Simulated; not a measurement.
# Debugging a many-body input for Sb2S3 (Stibnite)

A first try at the G0W0 gap of Sb2S3 (Stibnite), what the program said, and an input that works.

Method: G0W0 on PBE, plane waves, PAW.

### 1. Starting point

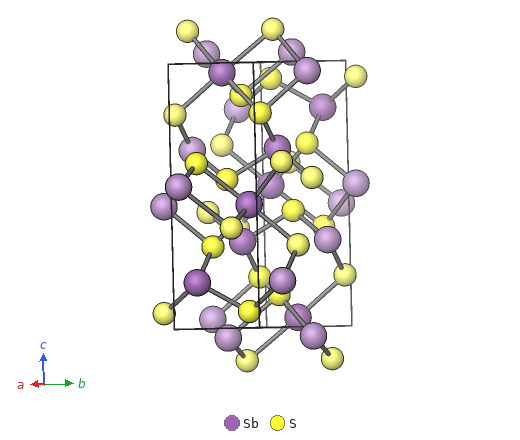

Start, viewed slightly off an axis; antimony purple, sulfur yellow. Some periodic images of atoms are drawn too.

The cell and positions come from the Crystallography Open Database and are kept as given unless a step says otherwise. Spin-orbit coupling is left out unless a step names it. The default PAW set here is soft_2. Its files were made with PBE.

### 2. First try

File input.yaml:

```yaml
crystal:
  lattice:
    - [11.311, 0.0, 0.0]
    - [0.0, 3.8389, 0.0]
    - [0.0, 0.0, 11.223]
  atoms:
    - { symbol: Sb, position: [0.47061, 0.25, 0.32595] }
    - { symbol: Sb, position: [0.02939, 0.75, 0.82595] }
    - { symbol: Sb, position: [0.97061, 0.25, 0.17405] }
    - { symbol: Sb, position: [0.52939, 0.75, 0.67405] }
    - { symbol: Sb, position: [0.35059, 0.75, 0.03602] }
    - { symbol: Sb, position: [0.14941, 0.25, 0.53602] }
    - { symbol: Sb, position: [0.85059, 0.75, 0.46398] }
    - { symbol: Sb, position: [0.64941, 0.25, 0.96398] }
    - { symbol: S, position: [0.29214, 0.25, 0.19181] }
    - { symbol: S, position: [0.20786, 0.75, 0.69181] }
    - { symbol: S, position: [0.79214, 0.25, 0.30819] }
    - { symbol: S, position: [0.70786, 0.75, 0.80819] }
    - { symbol: S, position: [0.5498, 0.75, 0.123] }
    - { symbol: S, position: [0.9502, 0.25, 0.623] }
    - { symbol: S, position: [0.0498, 0.75, 0.377] }
    - { symbol: S, position: [0.4502, 0.25, 0.877] }
    - { symbol: S, position: [0.3751, 0.75, 0.4389] }
    - { symbol: S, position: [0.1249, 0.25, 0.9389] }
    - { symbol: S, position: [0.8751, 0.75, 0.0611] }
    - { symbol: S, position: [0.6249, 0.25, 0.5611] }
kpoints:
  mp_grid: { grid: [1, 1, 1] }
hamiltonian:
  xc: pbe
scf:
  occupations: { method: fixed }
gw:
  n_empty_bands: 791
  ecut_chi: 80
  qp_bands: [v4, c4]
  qp_kpoints: band_edges
  screening: { model: contour_deformation }
```

Run with:

```console
dft run input.yaml --threads 3 --pin off --max-ram 92160MiB --backend cuda --events-out ev --progress --plain --runs-dir out --devices 1 --max-vram 13GiB
```

Numbers of over 12 decimals in the logs are rounded to 6 here.

Output:

```text
GPUs: using 1 of 1 available (devices: 1).
Engine: dft, x86_64-unknown-linux-gnu
Pseudopotentials: kind: paw
Pseudopotential: Sb, paw, valence charge 15, recommended cutoff 420 eV (normal), Sb.paw
Pseudopotential: S, paw, valence charge 6, recommended cutoff 420 eV (normal), S.paw
Functional definition: PBE
  parameter kappa = 0.804
  parameter beta = 0.066725
  exchange = pbe_x(kappa = kappa, mu = beta*pi^2/3)
  correlation = pbe_c(beta = beta)
device memory: the entry about to start is reckoned to put 2.3 GiB on a device that reports 34.3 GiB free (of which the cap on the GPU budget leaves the run 13.0 GiB)
GPU FFT provider: cuFFT
GPU libraries: cuBLAS 13.8.2, cuFFT 12.4.0, cuSOLVER 12.3.4
Crystal: 20 atoms, lattice volume = 487.323 Å³
Basis set: ecut = 420 eV, 9525 PW (Γ)
Bands: 116, of which v1, the nominal top of the filled ones, is band 96 counted from 1 (95 counted from 0)
Symmetry: 8 space group operations
Space group: Pnma (ITA 62), of the structure as read, at distance tolerance 7.9e-5 Å
k-points: 1
Non-local potential: Sb, projectors of the file, l = 0: 2, l = 1: 2, l = 2: 2, l = 3: 2
Non-local potential: S, projectors of the file, l = 0: 2, l = 1: 2, l = 2: 2
PAW form: soft (Blöchl's): semilocal exchange-correlation on the pseudo side does not see the compensation charge
PAW one-centre angular grid: Sb, 590 points (default); XC on 64 Gauss nodes
PAW one-centre angular grid: S, 110 points (default); XC on 64 Gauss nodes
Initial density: superposition of atomic densities (neutral atoms: chi_scale 0, normalization atom), corrected by the library's trained network
Initial wavefunctions: pseudopotential atomic-orbital guess
GPU buffer pool allocated for 172800 grid points (all kernels)
GPU transforms: local potential and band sums: pruned to the plane-wave sphere, on 75×25×75
Functional: x = pbe(κ = 0.804, μ = 0.219515), c = pbe(β = 0.066725)
SCF iter   1: F=—  HF=-62681.062352 eV  |F-HF|=—  |Δ(HF+E_count)|=         —  Δρ=1.83e-2  dr2=2.46e0  ethr=1.77e-3  ⟨swp⟩=5.0  Hψ=384  notcnv=0  defer=17
preconditioner: auto → Resta (q_TF=auto, 2.336 Å⁻¹)  ε∞=5.9  [insulator: Δε(μ)=1.400 eV  Ē_g=8.032 eV  n_scr=110 (ndim 8)  ℏωp=17.8 eV  f_vac=0.022  ε∞_Penn≈5.9]
SCF iter   2: F=—  HF=-62680.583798 eV  |F-HF|=—  |Δ(HF+E_count)|=   4.79e-1  Δρ=8.27e-3  dr2=3.72e-1  ethr=1.28e-3  ⟨swp⟩=2.0  Hψ=149  notcnv=0  defer=17
SCF iter   3: F=—  HF=-62680.595260 eV  |F-HF|=—  |Δ(HF+E_count)|=   1.15e-2  Δρ=3.04e-3  dr2=5.83e-2  ethr=1.94e-4  ⟨swp⟩=2.0  Hψ=139  notcnv=0  defer=17
SCF iter   4: F=—  HF=-62680.623497 eV  |F-HF|=—  |Δ(HF+E_count)|=   2.82e-2  Δρ=1.00e-3  dr2=1.01e-2  ethr=3.04e-5  ⟨swp⟩=3.0  Hψ=161  notcnv=0  defer=18
SCF iter   5: F=—  HF=-62680.626107 eV  |F-HF|=—  |Δ(HF+E_count)|=   2.61e-3  Δρ=3.19e-4  dr2=7.87e-4  ethr=5.27e-6  ⟨swp⟩=2.0  Hψ=151  notcnv=0  defer=18
SCF iter   6: F=—  HF=-62680.626577 eV  |F-HF|=—  |Δ(HF+E_count)|=   4.70e-4  Δρ=7.32e-5  dr2=4.12e-5  ethr=4.10e-7  ⟨swp⟩=2.0  Hψ=158  notcnv=0  defer=18
SCF iter   7: F=—  HF=-62680.626625 eV  |F-HF|=—  |Δ(HF+E_count)|=   4.76e-5  Δρ=2.36e-5  dr2=4.18e-6  ethr=2.15e-8  ⟨swp⟩=2.0  Hψ=172  notcnv=0  defer=16
SCF iter   8: F=—  HF=-62680.626629 eV  |F-HF|=—  |Δ(HF+E_count)|=   3.81e-6  Δρ=1.00e-5  dr2=9.87e-7  ethr=2.18e-9  ⟨swp⟩=2.0  Hψ=156  notcnv=0  defer=16
SCF iter   9: F=-62680.626629 eV  HF=-62680.626629 eV  |F-HF|=3.23e-8  |Δ(HF+E_count)|=   3.78e-7  Δρ=2.72e-6  dr2=6.71e-8  ethr=5.21e-11  ⟨swp⟩=10.0  Hψ=554  notcnv=0
SCF 1 converged in 9 iterations: F = -62680.626629 eV  dr2 = 6.71e-8
[...]
device memory: the entry about to start is reckoned to put 2.6 GiB on a device that reports 34.4 GiB free (of which the cap on the GPU budget leaves the run 13.0 GiB)
NSCF: frozen V_eff on 1 k-points
[...]
device memory: the entry about to start is reckoned to put 3.1 GiB on a device that reports 34.4 GiB free (of which the cap on the GPU budget leaves the run 13.0 GiB)
NSCF: frozen V_eff on 1 k-points
G₀W₀ screening: q 1/1
G₀W₀ self-energy: k 1/1
device memory: the entry about to start is reckoned to put 1.5 GiB on a device that reports 34.3 GiB free (of which the cap on the GPU budget leaves the run 13.0 GiB)
NSCF: frozen V_eff on 1 k-points
device memory: the entry about to start is reckoned to put 1.5 GiB on a device that reports 34.3 GiB free (of which the cap on the GPU budget leaves the run 13.0 GiB)
NSCF: frozen V_eff on 1 k-points
device memory: the entry about to start is reckoned to put 1.5 GiB on a device that reports 34.3 GiB free (of which the cap on the GPU budget leaves the run 13.0 GiB)
NSCF: frozen V_eff on 1 k-points
device memory: the entry about to start is reckoned to put 1.5 GiB on a device that reports 34.3 GiB free (of which the cap on the GPU budget leaves the run 13.0 GiB)
NSCF: frozen V_eff on 1 k-points
device memory: the entry about to start is reckoned to put 1.5 GiB on a device that reports 34.4 GiB free (of which the cap on the GPU budget leaves the run 13.0 GiB)
NSCF: frozen V_eff on 1 k-points
device memory: the entry about to start is reckoned to put 1.5 GiB on a device that reports 34.4 GiB free (of which the cap on the GPU budget leaves the run 13.0 GiB)
NSCF: frozen V_eff on 1 k-points
device memory: the entry about to start is reckoned to put 1.5 GiB on a device that reports 34.4 GiB free (of which the cap on the GPU budget leaves the run 13.0 GiB)
NSCF: frozen V_eff on 1 k-points
device memory: the entry about to start is reckoned to put 1.5 GiB on a device that reports 34.4 GiB free (of which the cap on the GPU budget leaves the run 13.0 GiB)
NSCF: frozen V_eff on 1 k-points
SCF converged after 9 iterations
Free energy (F): -62680.626629 eV
Harris-Foulkes:  -62680.626629 eV  (|F-HF|=3.23e-8)
Internal energy: -62680.626629 eV  (E = F + TS)
E sigma→0 (E₀):  -62680.626629 eV
Fermi energy:    7.440336 eV
--- Per-component energies (eV) ---
  E_band       = -1502.004553
  E_kinetic    = 2978.052456
  E_local      = -15956.597661  (includes V_loc(G=0)·N_el)
  E_nonlocal   = 3239.293187
  E_hartree    = 7030.044234
  E_xc         = -2281.332796
  E_vxc        = -1828.465415  (∫ρ·V_xc dr)
  E_paw        = -43796.149960  (= ΣΔE_a)
  E_vpaw       = -3994.377567  (= ΣTr[D̂ρ^β])
  E_aug_tail   = 0.000008  (compensation charges beyond the density's cutoff)
  E_ewald      = -13893.936097
  E_smearing   = -0.000000  (= −TS)
  E_closure    = 0.000000  (closes the sum)
  Σ components = -62680.626629   (vs F -62680.626629, Δ=0.00e0)
--- Band table (eV) ---
  k-point 0: bands = [... 92 lower, 7.2087, 7.2284, 7.2420, 7.4403, 8.7219, 8.9204, 8.9237, 9.1805, ... 16 higher]
--- G₀W₀: contour deformation, 6 samples at zero and on the imaginary axis and 1 off it, 1 q-point, 791 empty bands' worth ---
  eigenvalues of the whole cell's RPA ε∞ on this k-mesh (on a slab, of 1 + 4πα/V) = 13.1788, 21.5735, 28.0176; static W/v taken at q = 0 is 0.012644
  gw.qp_kpoints: band_edges: 1 of 1 stored k-point solved, in 1 pass; an edge of the gap read off the rows below is read off those points alone
    ik  band        ε_KS         Σx   Σc(E_QP)       V_xc       Z   E_QP_lin       E_QP  E_QP is
     0    93      7.2087   -16.7906     1.5166   -15.2142  0.7503     7.1488     7.1489  root
     0    94      7.2284   -16.1769     1.2332   -14.9049  0.7504     7.1895     7.1895  root
     0    95      7.2420   -16.8105     1.7743   -14.9870  0.7459     7.1928     7.1928  root
     0    96      7.4403   -16.8523     1.2445   -15.6111  0.7523     7.4436     7.4436  root
     0    97      8.7219    -9.3670    -3.1766   -12.5742  0.7934     8.7525     8.7525  root
     0    98      8.9204    -9.6616    -3.3791   -13.1305  0.7665     9.0102     9.0102  root
     0    99      8.9237    -9.7838    -3.8458   -13.7880  0.7669     9.0824     9.0821  root
     0   100      9.1805    -9.6467    -3.9405   -13.7383  0.7536     9.3320     9.3317  root
```

Elapsed: 11 s, on 1 × NVIDIA H100 80GB HBM3 (shared by 6 runs) with 3 threads of AMD EPYC 7R13 (Zen 3), shared host; peak memory 1.5 GiB; 11 s of CPU time.

Reading the cycles: dr2 is the Hartree energy of the density residual (eV), the measure of convergence; HF is the Harris–Foulkes estimate of the energy, which meets the free energy F at convergence.

**Diagnosis.**

The run ended normally, though the input holds a fault or crude settings.

The fault: G0W0 on a mesh far too coarse. So few points can't sample the density or the screening, and the band edges may lie elsewhere in the zone.

It printed a gap of 1.31 eV, which is an artefact of the settings.

### 3. A better input

Now the one-shot GW correction: screening in the RPA, then the self-energy of the levels asked for.

input.yaml, as its differences from that of step 2:

```diff
@@ -27,3 +27,3 @@
 kpoints:
-  mp_grid: { grid: [1, 1, 1] }
+  mp_grid: { grid: [2, 4, 2] }
 hamiltonian:
@@ -33,4 +33,4 @@
 gw:
-  n_empty_bands: 791
-  ecut_chi: 80
+  n_empty_bands: 676
+  ecut_chi: 72
   qp_bands: [v4, c4]
```

Output:

```text
GPUs: using 1 of 1 available (devices: 1).
[...]
GPU FFT provider: cuFFT
GPU libraries: cuBLAS 13.8.2, cuFFT 12.4.0, cuSOLVER 12.3.4
Crystal: 20 atoms, lattice volume = 487.323 Å³
Basis set: ecut = 420 eV, 9525 PW (Γ)
Bands: 116, of which v1, the nominal top of the filled ones, is band 96 counted from 1 (95 counted from 0)
Symmetry: 8 space group operations
[...]
k-points: 12 of 16
[...]
GPU buffer pool allocated for 172800 grid points (all kernels)
[...]
SCF iter   1: F=—  HF=-62705.722571 eV  |F-HF|=—  |Δ(HF+E_count)|=         —  Δρ=1.50e-3  dr2=1.30e-2  ethr=1.77e-3  ⟨swp⟩=5.0  Hψ=4650  notcnv=0  defer=200
[...]
SCF iter   7: F=-62705.720585 eV  HF=-62705.720585 eV  |F-HF|=2.90e-8  |Δ(HF+E_count)|=   6.85e-7  Δρ=3.11e-6  dr2=5.23e-8  ethr=5.21e-11  ⟨swp⟩=9.5  Hψ=6480  notcnv=0
SCF 1 converged in 7 iterations: F = -62705.720585 eV  dr2 = 5.23e-8
[...]
0    93      7.0073   -16.8443     1.4866   -15.2551  0.7443     6.9045     6.9047  root
     0    94      7.0150   -17.2164     1.7975   -15.3007  0.7389     6.8967     6.8969  root
     0    95      7.0325   -16.3594     1.2956   -14.9782  0.7460     6.9468     6.9470  root
     0    96      7.2309   -16.7316     1.0399   -15.6880  0.7501     7.2272     7.2272  root
     0    97      8.6399    -9.1339    -3.2121   -12.5720  0.7756     8.8666     8.8659  root
     0    98      8.7838    -9.9640    -3.4629   -13.7968  0.7703     9.1558     9.1536  root
     0    99      8.8051    -9.7670    -3.1582   -13.2050  0.7673     9.0861     9.0849  root
     0   100      9.0274    -9.8915    -3.5008   -13.7675  0.7666     9.4052     9.4026  root
[...]
11    97      9.3136    -9.2608    -3.4536   -13.0219  0.7676     9.6225     9.6210  root
    11    98      9.3136    -9.2608    -3.4536   -13.0219  0.7676     9.6225     9.6210  root
    11    99      9.3136    -9.2608    -3.4536   -13.0219  0.7676     9.6225     9.6210  root
    11   100      9.3136    -9.2608    -3.4536   -13.0219  0.7676     9.6225     9.6210  root
[key lines of the parts left out:]
SCF converged after 7 iterations
Free energy (F): -62705.720585 eV
Fermi energy:    7.230893 eV
```

Run time: 1.7 min. Hardware: 1 × NVIDIA H100 80GB HBM3 (shared by 6 runs) with 3 threads; peak memory 3.6 GiB.

Numbers from this step:

```
bands summed                                 : 772
RPA ε∞ on this mesh (eigenvalues)            : 8.727, 13.10, 13.40
plane waves in the screening matrix          : 693
q-points in the mesh                         : 16
G0W0 gap on the mesh                         : 1.608 eV
k of the valence top                         : 0, 0, 0
k of the conduction bottom                   : 0, 0, -0.5
starting gap on the mesh                     : 1.310 eV
Z at the valence top                         : 0.7501
Z at the conduction bottom                   : 0.7714
least direct G0W0 gap on the computed points : 1.639 eV
```

The gap on the mesh goes from 1.31 eV to 1.61 eV, a correction of +0.30 eV. Between the two edge states, bare exchange in place of the xc potential would open the gap by 4.62 eV, and correlation takes back 4.32 eV.

### 4. Summary of results

```json
{
 "first try": "converged after 11 s",
 "better run": "G0W0 gap on the mesh 1.61 eV (2×4×2 mesh, 676 empty bands, screening to 72 eV)"
}
```

The second run differs in: mesh, empty bands and screening cutoff (eV). Bands and cutoff are finite, so the gap is not at the basis limit. The miss can reach some tenths of an eV and take either sign; the mesh is an error of its own. The 2×4×2 mesh is coarse for this cell (its supercell is 15 Å along the shortest edge). The RPA ε∞ on it, from the PBE start, is 8.73, 13.10 and 13.40; such meshes misread the long-range screening, most where the gap is narrow. The many-body steps are scalar-relativistic: spin-orbit coupling is not in them.

[Paths, hosts, dates, memory and timing lines, banners, echoed tables and standing remarks are left out of the program output.]

[Logs are printed without paths, hosts, clocks, repeated set-up lines and the standing remarks that a program may print on its own settings, such as how far it seeks lower states.]

[Runs of the session that timed out or met a known fault of the program may be left out.]

[Cells called generated may have been cut or substituted from an entry of the Crystallography Open Database or the Materials Project.]

[Hosts, paths, dates, database ids (printed as entryN), source tags and the programs' standing remarks are cut or masked in the printed files.]
